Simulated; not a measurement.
# Ge_Si (+1) in a 108-atom cell of SiC (P6_3mc), part 2 of 2

Aim: the structure, spin and electronic states of Ge_Si in SiC (P6_3mc) with charge +1. The model is a cell of 108 host atoms with 1 Si taken out and 1 Ge put in.

Plane-wave PAW DFT, r2SCAN; relaxation and single points of a defect supercell at fixed charge in a uniform background.

So far: The starting structure; Relaxation, r2SCAN.

## Step 3: Single point

Level of this step: plane-wave PAW DFT, r2SCAN; single point of a charged defect supercell on the structure relaxed with r2SCAN; PAW set soft_1.

Defect states can disperse in a cell of this size, so the energy is taken again at a 2×2×2 shifted mesh, on the relaxed structure. This run also reports how far each state near the gap is spread, and the spin density at the nuclei.

The sampling is now a 2×2×2 shifted mesh.

qp1_M1.point/input.yaml

```yaml
crystal:
  checkpoint: "../qp1_M1.relax.run"
  host: checkpoint
total_charge: 1
basis:
  ecutwfc: 500
  xc_grid: 2
hamiltonian:
  xc: r2scan
  pseudopotentials: { kind: paw, paw: { folder: soft_1 } }
kpoints:
  mp_grid: { grid: [2, 2, 2], shift: [0.5, 0.5, 0.5] }
magnetization:
  spin_polarized: true
  initial_magnetization: 1
  spin_locking: { lock_magnetization: hard }
scf:
  occupations: { method: fermi_dirac, width: 0.01 }
  max_iter: 60
output:
  forces: true
  eigenvalues: true
  charged_corrections:
    epsilon: [7.09, 7.09, 7.35]
    static_epsilon: [10.43, 10.43, 10.95]
    defect_position: [0.666667, 0.666667, 0.499722]
  eigenstates: { localisation: true }
  populations: true
  efg: {}
  band_densities: [{ bands: [v1, v1] }, { bands: [c1, c1] }]
  write_density: true
  write_potential: true
  volumetric_format: npy
checkpoint:
  read: "../qp1_M1.relax.run"
  write: "../qp1_M1.point.run"
  compress: false
  write_wavefunctions: false
  write_every: 100000
```

Command:

```bash
dft run input.yaml --threads 4 --pin off --max-ram 15073MiB --backend cpu --events-out ev --progress --plain --runs-dir out
```

Numbers of over 12 decimals in the logs are rounded to 6 here.

The log of the run:

```text
[...]
crystal.checkpoint: the structure is that of <dir>, a `relax` run, at its step 6: its result, under r2scan at a charge of 1 e; 108 atoms read, 0 with a starting moment; crystal.structure_sha256 for this input is
[...]
Crystal: 108 atoms, lattice volume = 1116.095 Å³
Basis set: ecut = 500 eV, 28399 PW (Γ), exchange–correlation on 144×144×240 points (8 copies of the dense FFT grid, shifted against one another)
Bands: 329, of which v1, the nominal top of the filled ones, is band 221 counted from 1 (220 counted from 0)
Symmetry: 1 space group operations
[...]
k-points: 4 of 8 (time reversal used)
[...]
Stability of the state it starts from, as read at its close in the collinear treatment: not read, because the mixer in use, unlike msr1, does not test its closes by its own steps (another_mixer); its run was given moments
Starting moments: Σ|m| = 1 μB on 108 of 108 sites; this step starts from the density that it was given
[...]
SCF iter  10: F=-51803.725743 eV  HF=-51803.725743 eV  |F-HF|=1.19e-8  |Δ(HF+E_count)|=   3.00e-8  Δρ=9.00e-7 (↑9.00e-7 ↓8.78e-7)  dr2=2.28e-8  dr2_τ=1.24e-10  dr2_m=3.56e-10  M=1.000 μB ∫|m|=1.144 μB  ethr=2.09e-11  ⟨swp⟩=7.5  Hψ=12790  notcnv=0
SCF 1 converged in 10 iterations: F = -51803.725743 eV  dr2 = 2.28e-8
[...]
this state was not tested for a lower state beside it, because the mixer in use, unlike msr1, does not test its closes by its own steps (another_mixer; see scf.mixing.algorithm and scf.lower_state_search)
SCF converged after 10 iterations
Magnetization: 1.0000 μB (221.0000 up, 220.0000 down)
Absolute magnetization: 1.1472 μB (∫|ρ↑−ρ↓|, with the PAW one-centre terms)
[...]
Per-site moments (μB) at R_I (Å): [(0.000398509, 0.776004), (0.000472317, 0.776052), (0.000378456, 0.776961), [... 105 left out ...]
Free energy (F): -51803.725743 eV
[...]
Internal energy: -51803.721443 eV  (E = F + TS)
E sigma→0 (E₀):  -51803.723593 eV
Entropy (-TS):   -0.004300 eV (-0.040 meV/atom)
Fermi energy:    9.317785 (↑ 10.753603, ↓ 9.259268) eV
[...]
--- Forces (eV/Å), atoms counted from 1 ---
  atom   1  Si    -0.02125176     0.00722818    -0.02385725
  atom   2  Si     0.02075170    -0.01809357    -0.03050947
  [... 2 atoms left out ...]
  atom   5  Si    -0.02051536     0.05691386    -0.01215248
  [... 23 atoms left out ...]
  atom  29  Si    -0.03893684     0.03679060    -0.00013771
  [... 20 atoms left out ...]
  atom  50  Si     0.03169969    -0.00680745    -0.03507155
  [... 2 atoms left out ...]
  atom  53  Si    -0.05188926     0.01626009    -0.01177037
  [... 5 atoms left out ...]
  atom  59  C      0.14310743    -0.02039369     0.06208965
  [... 11 atoms left out ...]
  atom  71  C      0.05308157    -0.03333305     0.03123898
  [... 17 atoms left out ...]
  atom  89  Si    -0.03770647     0.04290454    -0.00779636
  [... 11 atoms left out ...]
  atom 101  Ge    -0.06647793     0.05593332    -0.05149705
  [... 2 atoms left out ...]
  atom 104  C      0.04669183    -0.02637933     0.02067542
  [... 2 atoms left out ...]
  atom 107  C      0.08100837    -0.12572691     0.04945287
  [... 1 atom left out ...]
  max |Σ_I F_I| component: 8.85e-2 eV/Å
--- PAW observables at the nuclei: V_zz in 10²¹ V/m², potentials from the cell's mean, atoms counted from 1 ---
  [... 8 lines on atoms farther from the defect left out ...]
  atom   5  Si V_zz =    -0.242063   η = 0.9543   by run symmetry: allowed
            electrostatic potential = -1361.574539 V   contact ρ = 12850.765600 e/Å³   contact ρ_s (e/Å³): all electrons -0.046422, valence -0.044105
  [... 46 lines on atoms farther from the defect left out ...]
  atom  29  Si V_zz =    +0.241295   η = 0.6658   by run symmetry: allowed
[...]
atom  50  Si V_zz =    -0.300461   η = 0.5647   by run symmetry: allowed
[...]
atom  53  Si V_zz =    +0.242471   η = 0.8374   by run symmetry: allowed
[...]
atom  59  C  V_zz =    +0.906873   η = 0.1723   by run symmetry: allowed
[...]
atom  71  C  V_zz =    +0.783016   η = 0.0671   by run symmetry: allowed
[...]
atom  89  Si V_zz =    +0.273378   η = 0.5030   by run symmetry: allowed
[...]
atom 101  Ge V_zz =    +0.172443   η = 0.4455   by run symmetry: allowed
[...]
atom 104  C  V_zz =    +1.070529   η = 0.1646   by run symmetry: allowed
[...]
atom 107  C  V_zz =    +0.907968   η = 0.1679   by run symmetry: allowed
[...]
F Makov-Payne    = n/a  (the rows are of the electrons' constant alone; dft place-levels tells what screens the charge)
[...]
--- Band table (eV; the first three rows and the last of 8) ---
[...]
[... further k-points left out ...]
--- Löwdin populations: 108 sites ---
  site symbol       q [e]    m [muB]
     0     Si      2.9261    -0.0029
     1     Si      2.9269    -0.0029
  [... 2 atoms left out ...]
     4     Si      2.9364    -0.0031
  [... 23 atoms left out ...]
    28     Si      2.9376    -0.0029
  [... 20 atoms left out ...]
    49     Si      2.9260    -0.0030
  [... 2 atoms left out ...]
    52     Si      2.9364    -0.0031
  [... 5 atoms left out ...]
    58      C      4.9185     0.0250
  [... 11 atoms left out ...]
    70      C      4.9189     0.0234
  [... 17 atoms left out ...]
    88     Si      2.9375    -0.0029
  [... 11 atoms left out ...]
   100     Ge     13.1535    -0.0012
  [... 2 atoms left out ...]
   103      C      4.9249     0.0255
  [... 2 atoms left out ...]
   106      C      4.9186     0.0250
  [... 1 atom left out ...]
  spilling = 0.009788 (of n_electrons = 441.000000)
--- Band densities, each state counted as filled ---
  window                                       electrons  max residual (eV)  cut levels
  bands: [v1, v1]                    1.000000 + 1.000000             1.5e-4           0
  bands: [c1, c1]                    1.000000 + 1.000000             2.6e-4           0
```

Elapsed: 8.3 min, on 4 threads of Arm Neoverse V1, shared host; peak memory 9.2 GiB.

Reading the cycles: dr2 is the Hartree energy of the density residual (eV), the measure of convergence; HF is the Harris–Foulkes estimate of the energy, which meets the free energy F at convergence.

Under r2SCAN at a 2×2×2 shifted mesh the largest force component on this structure is 0.14 eV/Å, so it isn't at rest in these settings.

From eigenstates.tsv, first k-point; energies on the run's zero. The participation number counts the atoms that a state is spread over, of 108; bands count from 0.

```
spin  band  energy (eV)  occupation  participation  largest share on  share
down   215        8.713        1.00           80.6               C33   0.02
down   216        8.859        1.00           72.7               C19   0.02
down   217        8.992        1.00           73.7               C81   0.02
down   218        9.004        1.00           73.1              C104   0.03
down   219        9.083        1.00           82.5               C71   0.02
down   220        9.242        0.85           82.1               C71   0.02
down   221       12.323        0.00          100.4              Si64   0.02
down   222       12.339        0.00          100.4             Si100   0.02
down   223       12.608        0.00           97.5               Si3   0.02
down   224       12.620        0.00           95.0              Si15   0.02
down   225       12.916        0.00          105.8               Si4   0.01
  up   215        8.685        1.00           80.8               C33   0.02
  up   216        8.837        1.00           72.7               C19   0.02
  up   217        8.959        1.00           73.7               C81   0.02
  up   218        8.971        1.00           73.1              C104   0.03
  up   219        9.063        1.00           82.8               C71   0.02
  up   220        9.211        1.00           82.1               C71   0.02
  up   221       12.315        0.00          100.5              Si64   0.02
  up   222       12.331        0.00          100.4             Si100   0.02
  up   223       12.599        0.00           97.4               Si3   0.02
  up   224       12.612        0.00           95.1              Si15   0.02
  up   225       12.908        0.00          105.8               Si4   0.01
```

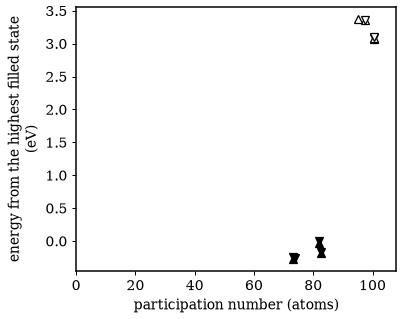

States next to the filling edge at the first k-point: energy against spread. Filled marks are occupied, open marks empty; triangles up and down are the spins.

Valence electrons by atom (Löwdin), nearest atoms first, with the excess over far atoms of the same element, which can also hold differences between inequivalent host sites (the log counts sites from 0):

```
 atom  distance from the centre (Å)  electrons  excess
Ge101                          0.01     13.153       -
 C107                          1.95      4.919  -0.048
  C59                          1.95      4.918  -0.048
  C71                          1.96      4.919  -0.047
 C104                          1.96      4.925  -0.041
 Si29                          3.08      2.938   0.001
 Si89                          3.08      2.937   0.001
  Si5                          3.09      2.936   0.000
```

The atoms' spheres hold 0.72 of the 1 μB, none over 0.02 μB.

Contact couplings A = (2/3) μ0 ge μB gN μN ρs / (2S h), for each element's most abundant magnetic isotope:

```
atom  isotope  distance from the centre (Å)  contact spin density (e/Å³)  A (MHz)
Si53     29Si                          3.09                      -0.0464      6.1
 Si5     29Si                          3.09                      -0.0464      6.1
Si62     29Si                          3.11                      -0.0452      5.9
Si50     29Si                          3.09                      -0.0451      5.9
Si98     29Si                          3.10                      -0.0451      5.9
Si29     29Si                          3.08                      -0.0445      5.9
Si89     29Si                          3.08                      -0.0445      5.9
Si99     29Si                          3.10                      -0.0439      5.8
Si51     29Si                          3.10                      -0.0439      5.8
Si61     29Si                          6.16                      -0.0437      5.8
```

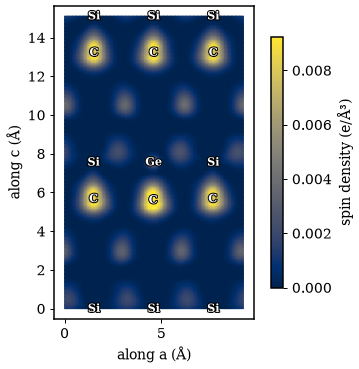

Spin density in the ac plane at fractional y = 0.667, through the centre, with atoms of Si and C and Ge within 0.45 Å of it.

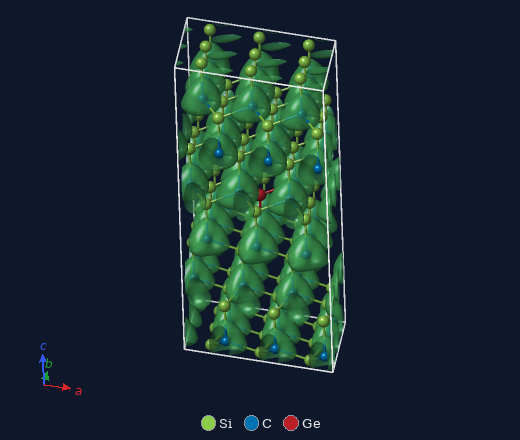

Surface of spin density = 0.002 e/Å³, which holds about 70 % of the integral of its size.

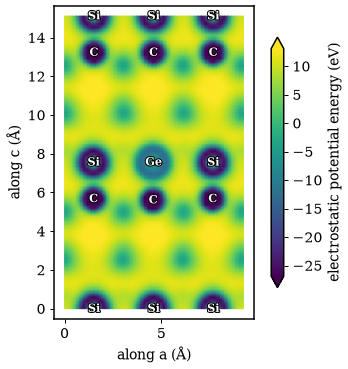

Electrostatic potential energy in the ac plane at fractional y = 0.667, through the centre, with atoms of Si and C and Ge within 0.45 Å of it. With pseudopotentials it is smooth inside the atoms' cores, unlike the true potential.

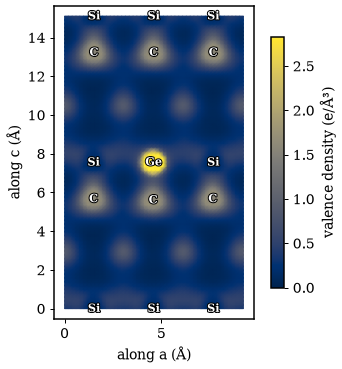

Valence density in the ac plane at fractional y = 0.667, through the centre, with atoms of Si and C and Ge within 0.45 Å of it. It is the smooth field of the valence electrons, not physical close to the nuclei.

From the caveats of place-levels on the r2SCAN run of this state at a 2×2×2 shifted mesh, each cut to its opening words:

- charge +1 (1 μB): it parts from the run at its places by a charge that spreads by about 3.7 Å along one vector (1.4 Å or more is wide), by its potential at epsilon [7.09, 7.09, [...]
- charge +1 (1 μB): a band-filling correction moves a carrier to the host's band edge, which changes its energy by -0.233 eV
- charge +1 (1 μB): its alignment with the host at atomic sites is doubtful: the mean over the far sites moves by +0.0891 eV from their farther parts to their nearer, more than [...]
- charge +1 (1 μB): its moments are held at its close (magnetization.spin_locking), by a field of 0.059 eV a Bohr magneton, and its energy and levels are of the state that this [...]
- charge +1 (1 μB): flagged: stability check not made

## Step 4: What came out

* charge: +1
* total moment: 1.00 μB, locked in the input
* energy gained in the first finished relaxation of this state as set up: 3.55 eV, from the randomly displaced start
* largest displacement from the ideal sites: 0.07 Å
* neighbours of Ge101: C 1.95, C 1.95, C 1.95, C 1.96, Si 3.09, Si 3.09, Si 3.09, Si 3.09, Si 3.09, Si 3.09, Si 3.09, Si 3.10, Si 3.10, Si 3.10 Å
* move of Ge101 off its site: 0.01 Å
* states at the filling edge: filled in part

**Reading.** At charge +1 the cell relaxes by 3.55 eV from its start (a figure that depends in part on that start) in its first finished relaxation; after the last one (r2SCAN) atoms stand up to 0.07 Å from the ideal sites. place-levels (r2SCAN) holds charge +1 at 1 μB, and puts (+1/0) at 0.00 eV (with band filling) above the valence top, with a gap of 2.37 eV. The energy fell by 3.546 eV from the randomly displaced start; against the sites as typed, C71 ends farthest off, by 0.07 Å. Against a neutral run at the same places, place-levels reads the difference in charge as wide (3.67 Å where it is widest against the cell, wide from 1.39 Å); the carrier so read can be that of either run. Under r2SCAN at a 2×2×2 shifted mesh, some levels at the filling edge are filled in part, under a smearing of 0.01 eV. Under r2SCAN at a 2×2×2 shifted mesh, the place-levels run that reads this state adds a band-filling term of -0.23 eV, which it does where it finds carriers beyond a band edge of the host. Under r2SCAN the spin or a carrier reads as spread out; as far as it is, those hyperfine couplings shrink as the cell grows and aren't those of a centre alone. Limits: r2SCAN makes the gap too small and tends to spread out bound carriers; force components of up to 0.14 eV/Å remain in a run at the final settings.

[Logs are printed without paths, hosts, clocks, repeated set-up lines and the standing remarks that a program may print on its own settings, such as how far it seeks lower states.]

[Hosts, paths, dates, database ids (printed as entryN), source tags and the programs' standing remarks are cut or masked in the printed files.]

[A defect's name tells the site on which it was built; relaxed atoms can leave that site.]

[For some hosts the program warned that the k-mesh of the response run may be too coarse for force constants and the static dielectric constant; such warnings are not shown here.]
